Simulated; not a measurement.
# ReC6: one candidate of a structure search, part 3 of 3

The task: take a trial cell of ReC6 to zero force and stress.

DFT PBE, scalar-relativistic, plane waves, PAW. Earlier steps stand in the parts before.

## (5) Relaxation on the finer mesh

The end of the coarse run is made exact in the group found at a tolerance of 0.06 Å and reduced to its primitive cell.

The input, input.yaml:

```yaml
crystal:
  lattice:
    - [0.0, 3.0657012951, 3.0657012951]
    - [3.0657012951, 0.0, 3.0657012951]
    - [3.0657012951, 3.0657012951, 0.0]
  atoms:
    - { symbol: Re, position: [0.0, 0.0, 0.0] }
    - { symbol: C, position: [0.5, 0.5, 0.0] }
    - { symbol: C, position: [0.5, 0.0, 0.5] }
    - { symbol: C, position: [0.0, 0.0, 0.5] }
    - { symbol: C, position: [0.0, 0.5, 0.0] }
    - { symbol: C, position: [0.0, 0.5, 0.5] }
    - { symbol: C, position: [0.5, 0.0, 0.0] }
basis:
  ecutwfc: 420
kpoints:
  mp_grid: { grid: [10, 10, 10] }
hamiltonian:
  xc: pbe
scf:
  occupations: { method: gaussian, width: 0.1 }
output:
  forces: true
  stress: true
  eigenvalues: true
  write_density: true
  write_potential: true
  elf: true
  volumetric_format: npy
relax:
  adjacent_minimum: "off"
  f_tol: 0.01
  max_steps: 80
  cell: { stress_tol: 0.05 }
```

On the command line:

```bash
$ dft run input.yaml --threads 1 --pin off --max-ram 2048MiB --backend cpu --events-out ev --progress --plain --runs-dir out
```

The program printed:

```text
Warning: RAYON_NUM_THREADS=1 ignored (pool sized by the plan → 1); use --threads N
Engine: dft, aarch64-unknown-linux-gnu
Pseudopotentials: kind: paw
Pseudopotential: Re, paw, valence charge 15, recommended cutoff 420 eV (normal), Re.paw
Pseudopotential: C, paw, valence charge 4, recommended cutoff 420 eV (normal), C.paw
Functional definition: PBE
  parameter kappa = 0.804
  parameter beta = 0.06672455060314922
  exchange = pbe_x(kappa = kappa, mu = beta*pi^2/3)
  correlation = pbe_c(beta = beta)
Crystal: 7 atoms, lattice volume = 57.626 Å³
Basis set: ecut = 420 eV, 1139 PW (Γ), exchange–correlation on 60×60×60 points (8 copies of the dense FFT grid, shifted against one another)
Bands: 27, of which v1, the nominal top of the filled ones, is band 20 counted from 1 (19 counted from 0)
Symmetry: 48 space group operations
Space group: Fm-3m (ITA 225), of the structure as read, at distance tolerance 3.9e-5 Å
k-points: 47 of 1000
Non-local potential: Re, projectors of the file, l = 0: 3, l = 1: 2, l = 2: 2, l = 3: 1
Non-local potential: C, projectors of the file, l = 0: 2, l = 1: 2, l = 2: 1
PAW form: soft (Blöchl's): semilocal exchange-correlation on the pseudo side does not see the compensation charge
PAW one-centre angular grid: Re, 590 points (default); XC on 64 Gauss nodes
PAW one-centre angular grid: C, 110 points (default); XC on 64 Gauss nodes
Initial density: superposition of atomic densities (neutral atoms: chi_scale 0, normalization atom), corrected by the library's trained network
Initial wavefunctions: pseudopotential atomic-orbital guess
Functional: x = pbe(κ = 0.804, μ = 0.2195149727645171), c = pbe(β = 0.06672455060314922)
SCF iter   1: F=—  HF=-12351.882534 eV  |F-HF|=—  |Δ(HF+E_count)|=         —  Δρ=1.15e-2  dr2=6.45e-2  ethr=1.77e-3  ⟨swp⟩=5.4  Hψ=5301  notcnv=0
preconditioner: auto → LDOS  [metal: Δε(μ)=0.064 eV  Ē_g=9.705 eV  σ=0.100 eV  W_gap=0.34  n_scr=14 (ndim 8)  ℏωp=27.2 eV  f_vac=0.010  D(μ)=1.61/eV (n_scr^D=14)  β→1.0]
SCF iter   2: F=—  HF=-12351.879399 eV  |F-HF|=—  |Δ(HF+E_count)|=   3.13e-3  Δρ=3.56e-3  dr2=1.27e-2  ethr=1.65e-4  ⟨swp⟩=2.1  Hψ=2525  notcnv=0  defer=22
preconditioner: auto → Kerker (q_TF=auto, 2.556 Å⁻¹)  [metal: Δε(μ)=0.023 eV  Ē_g=9.688 eV  σ=0.100 eV  W_gap=0.13  n_scr=14 (ndim 8)  ℏωp=27.2 eV  f_vac=0.006  D(μ)=1.76/eV (n_scr^D=14)  β→0.5]
SCF iter   3: F=—  HF=-12351.876446 eV  |F-HF|=—  |Δ(HF+E_count)|=   2.95e-3  Δρ=1.06e-3  dr2=3.51e-4  ethr=3.25e-5  ⟨swp⟩=2.2  Hψ=1779  notcnv=0  defer=22
SCF iter   4: F=—  HF=-12351.876874 eV  |F-HF|=—  |Δ(HF+E_count)|=   4.28e-4  Δρ=3.67e-4  dr2=8.38e-5  ethr=8.99e-7  ⟨swp⟩=2.0  Hψ=1844  notcnv=0  defer=22
SCF iter   5: F=—  HF=-12351.877005 eV  |F-HF|=—  |Δ(HF+E_count)|=   1.31e-4  Δρ=9.94e-5  dr2=1.05e-5  ethr=2.15e-7  ⟨swp⟩=2.0  Hψ=1833  notcnv=0  defer=22
SCF iter   6: F=—  HF=-12351.877019 eV  |F-HF|=—  |Δ(HF+E_count)|=   1.37e-5  Δρ=2.27e-5  dr2=4.21e-7  ethr=2.69e-8  ⟨swp⟩=2.1  Hψ=1902  notcnv=0  defer=22
SCF iter   7: F=-12351.877019 eV  HF=-12351.877019 eV  |F-HF|=3.15e-9  |Δ(HF+E_count)|=   1.51e-7  Δρ=3.67e-6  dr2=6.22e-9  ethr=2.56e-10  ⟨swp⟩=13.2  Hψ=9042  notcnv=0
SCF 1 converged in 7 iterations: F = -12351.877019 eV  dr2 = 6.22e-9
relax step   1: F+E_penalty+E_count = -12351.87701914 eV  Δ(F+E_penalty+E_count) = +0.000e0 eV  max|allowed force component| = 3.268e-30 eV/Å  Δτ_max = 0.0000 Å  P = +0.021 GPa  Ω = 57.626 Å³  (7 SCF iters, dr2 threshold 1.00e-7 eV, accepted)
Initial density: handed on by an earlier stage of this run
Initial wavefunctions: pseudopotential atomic-orbital guess (no wavefunctions were taken with the density)
iter 1 solved again at ethr=1.22e-7 eV; its pass at ethr=3.10e-3 eV (dr2=4.77e-5 eV) is discarded
SCF iter   1: F=—  HF=-12351.877007 eV  |F-HF|=—  |Δ(HF+E_count)|=         —  Δρ=4.11e-6  dr2=9.03e-9  ethr=1.22e-7  ⟨swp⟩=4.0  Hψ=8921  notcnv=0
eigensolver tolerance schedule: the retry pair's looser diagonalisation over-reported the residual by 5278.03 of it (diagonalisation noise at 0.26 of the residual, at the tolerance the schedule requests for it); recorded, not acted on — ethr = c·dr2/N_el stays at c = 1.0e-1
preconditioner: auto → Kerker (q_TF=auto, 2.556 Å⁻¹)  [metal: Δε(μ)=0.059 eV  Ē_g=9.692 eV  σ=0.100 eV  W_gap=0.31  n_scr=14 (ndim 8)  ℏωp=27.2 eV  f_vac=0.005  D(μ)=1.74/eV (n_scr^D=14)]
SCF iter   2: F=—  HF=-12351.877019 eV  |F-HF|=—  |Δ(HF+E_count)|=   1.17e-5  Δρ=2.38e-6  dr2=2.59e-9  ethr=2.31e-11  ⟨swp⟩=3.0  Hψ=2881  notcnv=0
SCF iter   3: F=—  HF=-12351.877019 eV  |F-HF|=—  |Δ(HF+E_count)|=   1.95e-9  Δρ=8.83e-7  dr2=5.89e-10  ethr=6.64e-12  ⟨swp⟩=2.0  Hψ=1896  notcnv=0
SCF iter   4: F=—  HF=-12351.877019 eV  |F-HF|=—  |Δ(HF+E_count)|=  8.00e-11  Δρ=3.62e-7  dr2=8.22e-11  ethr=1.51e-12  ⟨swp⟩=2.0  Hψ=1899  notcnv=0
SCF iter   5: F=-12351.877019 eV  HF=-12351.877019 eV  |F-HF|=5.46e-12  |Δ(HF+E_count)|=  1.82e-11  Δρ=2.16e-7  dr2=3.66e-11  ethr=1.00e-12  ⟨swp⟩=6.5  Hψ=5550  notcnv=0
SCF 2 converged in 5 iterations: F = -12351.877019 eV  dr2 = 3.66e-11
relax step   2: F+E_penalty+E_count = -12351.87701915 eV  Δ(F+E_penalty+E_count) = -1.373e-9 eV  max|allowed force component| = 6.161e-30 eV/Å  Δτ_max = 0.0000 Å  P = +0.021 GPa  Ω = 57.626 Å³  stress off target by 2.07e-2 GPa  SCF on the basis re-selected at this cell (its energy is not comparable with the rows above)  (5 SCF iters)
basis re-selected at this cell: Δ(F+E_penalty+E_count) = -1.373e-9 eV, ΔP = -0.000 GPa vs the last step (what re-selecting the basis moved, of the pressure what is left beyond the Pulay correction that the steps carried, after the strain that the cell walked since its last selection, with what the two solves' SCF thresholds leave and, on support functions, any second-order correction that the steps lacked; it is no measure of the basis error at this ecutwfc). This SCF's stress stands 2.07e-2 GPa from its target on what of the cell is left free (relax.cell.stress_tol is 5.00e-2 GPa) and its largest allowed force component is 6.16e-30 eV/Å (relax.f_tol is 1.00e-2 eV/Å): within both
SCF converged after 5 iterations
Free energy (F): -12351.877019 eV
Harris-Foulkes:  -12351.877019 eV  (|F-HF|=5.46e-12)
Internal energy: -12351.868334 eV  (E = F + TS)
E sigma→0 (E₀):  -12351.872676 eV
Entropy (-TS):   -0.008685 eV (-1.241 meV/atom)
Fermi energy:    14.151405 eV
--- Per-component energies (eV) ---
  E_band       = -91.404499
  E_kinetic    = 1033.547838
  E_local      = -1609.514192  (includes V_loc(G=0)·N_el)
  E_nonlocal   = 212.855520
  E_hartree    = 547.348043
  E_xc         = -685.100595
  E_vxc        = -652.037913  (∫ρ·V_xc dr)
  E_paw        = -9244.796930  (= ΣΔE_a)
  E_vpaw       = -170.951992  (= ΣTr[D̂ρ^β])
  E_aug_tail   = -0.000045  (compensation charges beyond the density's cutoff)
  E_ewald      = -2606.207974
  E_smearing   = -0.008685  (= −TS)
  E_closure    = 0.000000  (closes the sum)
  Σ components = -12351.877019   (vs F -12351.877019, Δ=0.00e0)
--- Forces (eV/Å), atoms counted from 1 ---
  atom   1  Re    -0.00000000     0.00000000    -0.00000000
  atom   2  C      0.00000000    -0.00000000     0.00000000
  atom   3  C      0.00000000    -0.00000000    -0.00000000
  atom   4  C      0.00000000    -0.00000000    -0.00000000
  atom   5  C      0.00000000    -0.00000000    -0.00000000
  atom   6  C      0.00000000    -0.00000000    -0.00000000
  atom   7  C      0.00000000    -0.00000000     0.00000000
  max |Σ_I F_I| component: 1.55e-29 eV/Å
--- Stress (GPa, compression-positive) ---
        0.020697      -0.000000       0.000000
       -0.000000       0.020697       0.000000
        0.000000       0.000000       0.020697
  P = ⅓ Tr σ = 0.0207 GPa (0.207 kbar)
--- Band table (eV; the first three rows and the last of 47) ---
  k-point 0: bands = ["-67.4946", "-29.4576", "-29.4576", "-29.4576", "-3.7410", "2.9998", "2.9998", "2.9998", "5.0859", "6.4089", "6.4089", "7.8995", "7.8995", "7.8995", "8.7844", "8.7844", "8.7844", "15.6051", "15.6051", "15.6051", "15.6606", "15.6606", "15.6606", "16.0354", "16.0354", "19.5761", "19.9823"]
  k-point 1: bands = ["-67.4946", "-29.4581", "-29.4576", "-29.4576", "-3.6308", "2.5025", "3.0474", "3.0474", "5.6165", "6.1288", "6.1288", "7.6307", "7.9018", "7.9018", "8.7238", "9.2391", "9.2391", "14.3172", "14.3172", "15.6764", "15.8755", "15.8755", "15.8896", "17.1566", "17.1566", "19.5922", "19.9144"]
  k-point 2: bands = ["-67.4946", "-29.4595", "-29.4576", "-29.4576", "-3.3069", "1.6160", "3.1750", "3.1750", "5.6419", "5.6419", "6.2478", "7.1409", "7.8762", "7.8762", "8.8784", "10.2592", "10.2592", "13.1440", "13.1440", "15.8803", "15.8884", "15.8884", "16.2510", "18.1838", "18.1838", "18.5622", "19.6573"]
  k-point 46: bands = ["-67.4946", "-29.4614", "-29.4602", "-29.4588", "-0.4164", "-0.0391", "0.7731", "1.8378", "4.3109", "5.3988", "6.8977", "6.9176", "8.1084", "10.5331", "11.3991", "11.6756", "12.1067", "12.3995", "12.6732", "13.5816", "15.0056", "15.5785", "16.0385", "16.7003", "17.1591", "17.8778", "18.3447"]
--- Relaxed structure (1 steps of the walk, 1 accepted, 1 SCFs on fresh bases) ---
  F+E_penalty+E_count = -12351.87701915 eV   max|allowed force component| = 6.161e-30 eV/Å   (the final SCF, on the basis selected at the relaxed cell)
  cell:  # Å, volume = 57.6261 Å³
    - [0.0, 3.0657012951, 3.0657012951]
    - [3.0657012951, 0.0, 3.0657012951]
    - [3.0657012951, 3.0657012951, 0.0]
  atoms:
    - { symbol: Re, position: [0.0, 0.0, 0.0] }
    - { symbol: C, position: [0.5, 0.5, 0.0] }
    - { symbol: C, position: [0.5, 0.0, 0.5] }
    - { symbol: C, position: [0.0, 0.0, 0.5] }
    - { symbol: C, position: [0.0, 0.5, 0.0] }
    - { symbol: C, position: [0.0, 0.5, 0.5] }
    - { symbol: C, position: [0.5, 0.0, 0.0] }
```

It took 9.6 s on 1 thread of Arm Neoverse V1, shared host; peak memory 0.36 GiB.

Step by step:

| step | energy from step 1 (eV/cell) | largest force component (eV/Å) | pressure (GPa) | volume (Å³) |
| --- | --- | --- | --- | --- |
| 1 | 0.0000 | 0.0000 | 0.02 | 57.63 |
| 2 | 0.0000 | 0.0000 | 0.02 | 57.63 |

Step 1 is the start. Step 2 repeats the geometry before it on a plane-wave basis chosen anew for that cell, so its energy need not be comparable with the rows above.

Lengths and angles in the start's conventional setting:

|  | before | after | change |
| --- | --- | --- | --- |
| a (Å) | 6.131 | 6.131 | 0.0 % |
| b (Å) | 6.131 | 6.131 | 0.0 % |
| c (Å) | 6.131 | 6.131 | 0.0 % |
| volume (Å³/atom) | 8.23 | 8.23 | 0.0 % |
| shortest distance (Å) | 2.168 | 2.168 | 0.0 % |
| space group (0.01 Å) | Fm-3m | Fm-3m | same |

Forces and stress were held to the start's 48 operations: a distortion of lower symmetry was not tested.

The maps below are laid out on this run's own conventional cell (a, b, c = 6.131, 6.131, 6.131 Å).

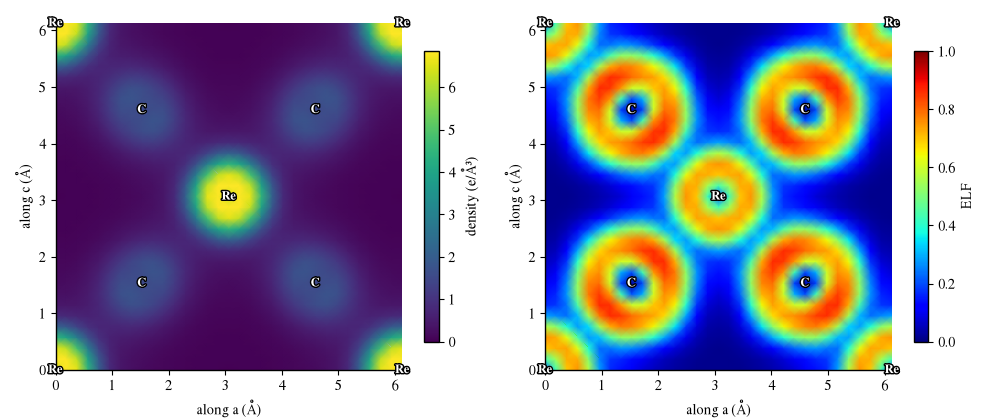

Density (left) and ELF (right) in a lattice plane of the grid's cell (edges 6.13 and 6.13 Å, at 0.000 of the third edge), which holds Re and C. Only atoms in the plane are labelled. Both are smooth fields of the valence electrons: close to the nuclei they are not physical.

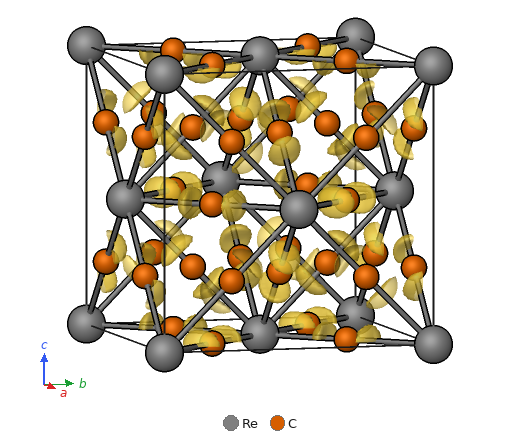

Surface of ELF = 0.81, drawn in one cell.

Outside the cores ELF peaks at 0.87 in the shell around C, 0.7 Å from C.

## (6) Summary of results

What follows sums up all 3 parts. Changes of volume or cell count from the first structure of part 1.

| quantity | value |
| --- | --- |
| symmetry at the end (tolerance 0.05 Å) | space group Fm-3m (No. 225) |
| conventional cell | a = 6.131 Å, b = 6.131 Å, c = 6.131 Å, α = 90.00°, β = 90.00°, γ = 90.00° |
| volume | 8.23 Å³/atom |
| energy over the elements | +3.12 eV/atom |
| gap on the mesh | none (metal) |

**Reading.** The space group Fm-3m (No. 225) is kept, and the volume per atom shrinks by 41.3 % from the first guess. With a positive formation energy it can't be a ground state. No finished test with a distortion of lower symmetry is shown, so the end may be a saddle point. Spin-orbit coupling is left out for Re.
